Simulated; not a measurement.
## Run report: InP₃, single-point calculation

InP₃ (P1, 8 atoms in the cell), computed with DFT PBEsol, scalar-relativistic, plane waves, PAW, no spin polarisation.

The structure derives from an entry of the Crystallography Open Database. It belongs to a series of runs on one base structure; here: atom 7 moved 0.30 A. Figures and captions count atoms from 1; the log counts them from 0 in places.

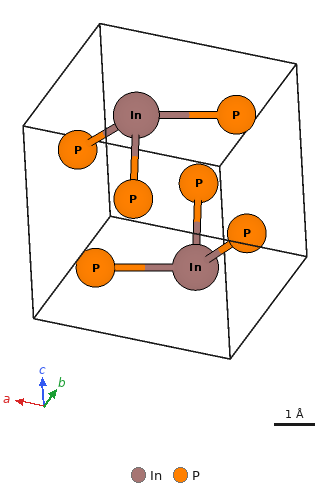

**Figure 1.** The structure (ball-and-stick view of the cell of the calculation, set on other vectors, seen at an oblique angle). An atom can appear more than once, as a periodic image.

## Summary

| quantity | value |
| --- | --- |
| outcome | converged |
| space group (tolerance 0.01 Å) | P1 (1) |
| electrons treated | 56 |
| free energy | −15491.3084 eV |
| Fermi energy | 8.516 eV |
| gap on the k-point mesh | none (metallic) |
| pressure | 2.13 GPa |
| largest force (length of the vector) | 4.480 eV/Å |
| hardware | 2 threads of Intel Xeon (Granite Rapids), 32 GiB of memory available, shared host |
| wall time | 15 s (CPU time 29 s) |
| peak memory | 0.54 GiB |

## Input file
```yaml
crystal:
  lattice:
    - [3.7149867674, 2.1448486102, 3.2793763047]
    - [-3.7149867674, 2.1448486102, 3.2793763047]
    - [0.0, -4.2896972204, 3.2793763047]
  atoms:
    - { symbol: In, position: [0.2757689493, 0.2791109666, 0.2702532201] }
    - { symbol: In, position: [0.7292111425, 0.7325531598, 0.7236954133] }
    - { symbol: P, position: [0.7972009294, 0.2470246943, 0.7916852002] }
    - { symbol: P, position: [0.7972009294, 0.8005429467, 0.2381669478] }
    - { symbol: P, position: [0.243682677, 0.8005429467, 0.7916852002] }
    - { symbol: P, position: [0.2077791624, 0.7646394321, 0.2022634332] }
    - { symbol: P, position: [0.7413770473, 0.1644646743, 0.2264688996] }
    - { symbol: P, position: [0.2077791624, 0.2111211797, 0.7557816856] }
basis:
  ecutwfc: 420
kpoints:
  mp_grid: { grid: [6, 6, 6] }
hamiltonian:
  xc: pbesol
scf:
  occupations: { method: gaussian, width: 0.15 }
output:
  forces: true
  stress: true
  eigenvalues: true
```

Run as:
```bash
dft run input.yaml --threads 2 --pin off --max-ram 5120MiB --backend cpu --events-out ev --progress --plain --runs-dir out
```

## Output
```
Engine: dft, x86_64-unknown-linux-gnu
Pseudopotentials: kind: paw
Pseudopotential: In, paw, valence charge 13, recommended cutoff 420 eV (normal), In.paw
Pseudopotential: P, paw, valence charge 5, recommended cutoff 420 eV (normal), P.paw
Functional definition: PBEsol
  exchange = pbesol_x
  correlation = pbesol_c
Crystal: 8 atoms, lattice volume = 156.782 Å³
Basis set: ecut = 420 eV, 3035 PW (Γ), exchange–correlation on 80×80×80 points (8 copies of the dense FFT grid, shifted against one another)
Bands: 36, of which v1, the nominal top of the filled ones, is band 28 counted from 1 (27 counted from 0)
Symmetry: 1 space group operations
Space group: P1 (ITA 1), of the structure as read, at distance tolerance 5.4e-5 Å
k-points: 112 of 216 (time reversal used)
Non-local potential: In, projectors of the file, l = 0: 2, l = 1: 2, l = 2: 2, l = 3: 2
Non-local potential: P, projectors of the file, l = 0: 2, l = 1: 2, l = 2: 2
PAW form: soft (Blöchl's): semilocal exchange-correlation on the pseudo side does not see the compensation charge
PAW frozen core: In, regenerated for the run's functional, and the local potential with it (the file was generated under x = pbe(κ = 0.804, μ = 0.2195149727645171), c = pbe(β = 0.06672455060314922))
PAW frozen core: P, regenerated for the run's functional, and the local potential with it (the file was generated under x = pbe(κ = 0.804, μ = 0.2195149727645171), c = pbe(β = 0.06672455060314922))
PAW one-centre angular grid: In, 590 points (default); XC on 64 Gauss nodes
PAW one-centre angular grid: P, 110 points (default); XC on 64 Gauss nodes
Initial density: superposition of atomic densities (neutral atoms: chi_scale 0, normalization atom), corrected by the library's trained network
Initial wavefunctions: pseudopotential atomic-orbital guess
Functional: x = pbesol(κ = 0.804, μ = 0.12345679012345678), c = pbesol(β = 0.046)
SCF iter   1: F=—  HF=-15491.317701 eV  |F-HF|=—  |Δ(HF+E_count)|=         —  Δρ=4.40e-3  dr2=4.05e-2  ethr=1.77e-3  ⟨swp⟩=9.5  Hψ=22514  notcnv=0
preconditioner: auto → Kerker (q_TF=auto, 2.298 Å⁻¹)  [metal: Δε(μ)=0.017 eV  Ē_g=11.640 eV  σ=0.150 eV  W_gap=0.06  n_scr=26 (ndim 8)  ℏωp=22.2 eV  f_vac=0.000  D(μ)=0.95/eV (n_scr^D=0)]
SCF iter   2: F=—  HF=-15491.311984 eV  |F-HF|=—  |Δ(HF+E_count)|=   5.72e-3  Δρ=2.55e-3  dr2=1.45e-2  ethr=7.22e-5  ⟨swp⟩=2.1  Hψ=6673  notcnv=0  defer=4
SCF iter   3: F=—  HF=-15491.308400 eV  |F-HF|=—  |Δ(HF+E_count)|=   3.58e-3  Δρ=4.82e-4  dr2=4.03e-4  ethr=2.60e-5  ⟨swp⟩=2.6  Hψ=6788  notcnv=0  defer=4
SCF iter   4: F=—  HF=-15491.308397 eV  |F-HF|=—  |Δ(HF+E_count)|=   2.41e-6  Δρ=1.62e-4  dr2=6.53e-5  ethr=7.20e-7  ⟨swp⟩=2.9  Hψ=7788  notcnv=0  defer=4
SCF iter   5: F=—  HF=-15491.308403 eV  |F-HF|=—  |Δ(HF+E_count)|=   5.77e-6  Δρ=4.59e-5  dr2=5.45e-6  ethr=1.17e-7  ⟨swp⟩=2.2  Hψ=5283  notcnv=0  defer=4
SCF iter   6: F=—  HF=-15491.308405 eV  |F-HF|=—  |Δ(HF+E_count)|=   1.54e-6  Δρ=1.69e-5  dr2=8.32e-7  ethr=9.72e-9  ⟨swp⟩=3.0  Hψ=7112  notcnv=0  defer=4
SCF iter   7: F=-15491.308405 eV  HF=-15491.308405 eV  |F-HF|=2.29e-8  |Δ(HF+E_count)|=   5.19e-8  Δρ=4.52e-6  dr2=5.95e-8  ethr=1.79e-10  ⟨swp⟩=11.2  Hψ=24865  notcnv=0
SCF 1 converged in 7 iterations: F = -15491.308405 eV  dr2 = 5.95e-8
  greatest PAW one-centre occupation: 0.983 electrons in one spin orbital (limit 2), on the In atom at site 0 (counted from 0), in its partial waves of l = 2
SCF converged after 7 iterations
Free energy (F): -15491.308405 eV
Harris-Foulkes:  -15491.308405 eV  (|F-HF|=2.29e-8)
Internal energy: -15491.297640 eV  (E = F + TS)
E sigma→0 (E₀):  -15491.303022 eV
Entropy (-TS):   -0.010765 eV (-1.346 meV/atom)
Fermi energy:    8.515900 eV
--- Per-component energies (eV) ---
  E_band       = -12.277212
  E_kinetic    = 910.989902
  E_local      = -2848.457695  (includes V_loc(G=0)·N_el)
  E_nonlocal   = 942.777873
  E_hartree    = 1100.465831
  E_xc         = -794.064308
  E_vxc        = -565.479951  (∫ρ·V_xc dr)
  E_paw        = -11494.008353  (= ΣΔE_a)
  E_vpaw       = -653.036407  (= ΣTr[D̂ρ^β])
  E_aug_tail   = 0.000069  (compensation charges beyond the density's cutoff)
  E_ewald      = -3309.749340
  E_core_change = 0.748381  (= ΣΔE_core)
  E_smearing   = -0.010765  (= −TS)
  E_closure    = -0.000000  (closes the sum)
  Σ components = -15491.308405   (vs F -15491.308405, Δ=0.00e0)
--- Forces (eV/Å), atoms counted from 1 ---
  atom   1  In    -0.33858082    -0.15830312    -0.27117953
  atom   2  In     0.07382307    -0.10692567    -0.01617106
  atom   3  P      0.16740257    -0.65551564     0.15311197
  atom   4  P      2.78862183    -1.56181018    -2.08057599
  atom   5  P      0.04263292    -0.06582187    -0.02720144
  atom   6  P      0.16665623     0.01312286    -0.07838673
  atom   7  P     -2.70611748     2.74202542     2.28573554
  atom   8  P     -0.19444392    -0.20677233     0.03466465
  max |Σ_I F_I| component: 5.59e-6 eV/Å
--- Stress (GPa, compression-positive) ---
        4.917446      -1.849819      -2.843336
       -1.849818      -0.612725       2.365729
       -2.843336       2.365729       2.090069
  P = ⅓ Tr σ = 2.1316 GPa (21.316 kbar)
--- Band table (eV; the first three rows and the last of 112) ---
  k-point 0: bands = ["-6.0789", "-5.9817", "-5.8882", "-5.8453", "-5.8316", "-5.7573", "-5.7334", "-5.7261", "-5.7239", "-5.6934", "-5.6906", "-3.4306", "-2.7310", "-0.1205", "0.4677", "0.6527", "1.7261", "3.2136", "3.5728", "3.9922", "4.9466", "5.0746", "5.3746", "6.1556", "6.2241", "6.5245", "7.5873", "7.9194", "8.3057", "8.3867", "10.4042", "10.5004", "10.7345", "11.9820", "12.8171", "13.3915"]
  k-point 1: bands = ["-6.0824", "-5.9704", "-5.8524", "-5.8372", "-5.8185", "-5.7568", "-5.7335", "-5.7238", "-5.7046", "-5.6959", "-5.6634", "-3.5952", "-2.7246", "-0.2312", "0.1236", "0.8755", "2.1058", "3.2711", "3.3678", "4.0400", "4.7389", "5.1136", "5.5495", "5.9073", "6.1608", "6.8745", "7.2528", "7.5110", "8.2110", "9.6541", "10.5379", "10.9121", "11.1116", "12.1189", "12.4638", "13.5267"]
  k-point 2: bands = ["-6.0759", "-5.9475", "-5.8646", "-5.8382", "-5.7778", "-5.7554", "-5.7330", "-5.7227", "-5.7032", "-5.6983", "-5.4347", "-4.0120", "-2.6784", "-0.4395", "-0.0512", "0.8470", "2.6944", "3.1873", "3.7283", "3.8790", "4.2971", "4.8423", "5.8342", "5.9312", "6.1163", "6.8993", "7.0489", "7.3065", "9.1224", "10.4513", "10.8204", "11.4216", "11.7070", "11.8018", "12.8749", "13.0777"]
  k-point 111: bands = ["-5.9723", "-5.8569", "-5.8330", "-5.8133", "-5.8000", "-5.7602", "-5.7424", "-5.7395", "-5.7138", "-5.7103", "-4.8154", "-3.8224", "-3.1571", "-1.3724", "-0.8124", "0.1698", "1.1305", "1.2882", "4.8723", "5.5163", "5.6313", "6.4584", "6.8765", "7.5268", "8.3064", "8.4449", "8.7290", "8.8158", "9.8132", "9.9761", "10.2384", "10.3603", "10.4670", "10.6564", "11.1267", "11.5313"]
```

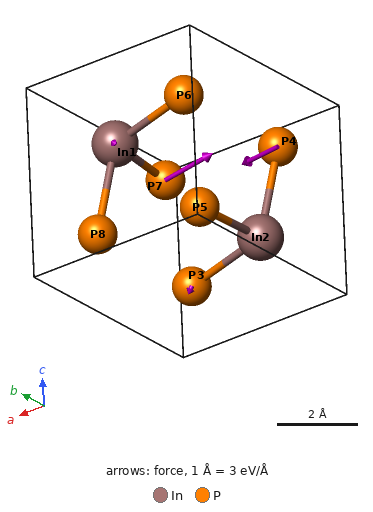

**Figure 2.** Forces on the atoms as pink arrows (ball-and-stick view of the cell of the calculation, set on other vectors, seen at an oblique angle; atoms are numbered from 1 in the order of the input); the smallest are left out. The largest act on P7 (4.48 eV/Å); P4 (3.81 eV/Å). The geometry is not a stationary point of this energy.

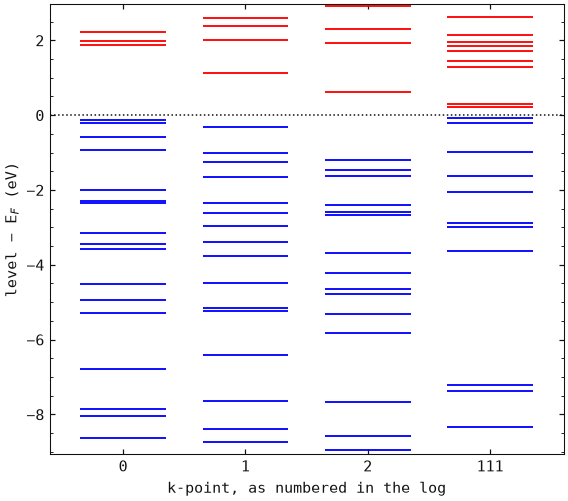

**Figure 3.** Kohn–Sham levels near the Fermi level (dotted) at the few k-points that the log prints; levels within 0.02 eV of each other stand side by side. The system is metallic on the full mesh.
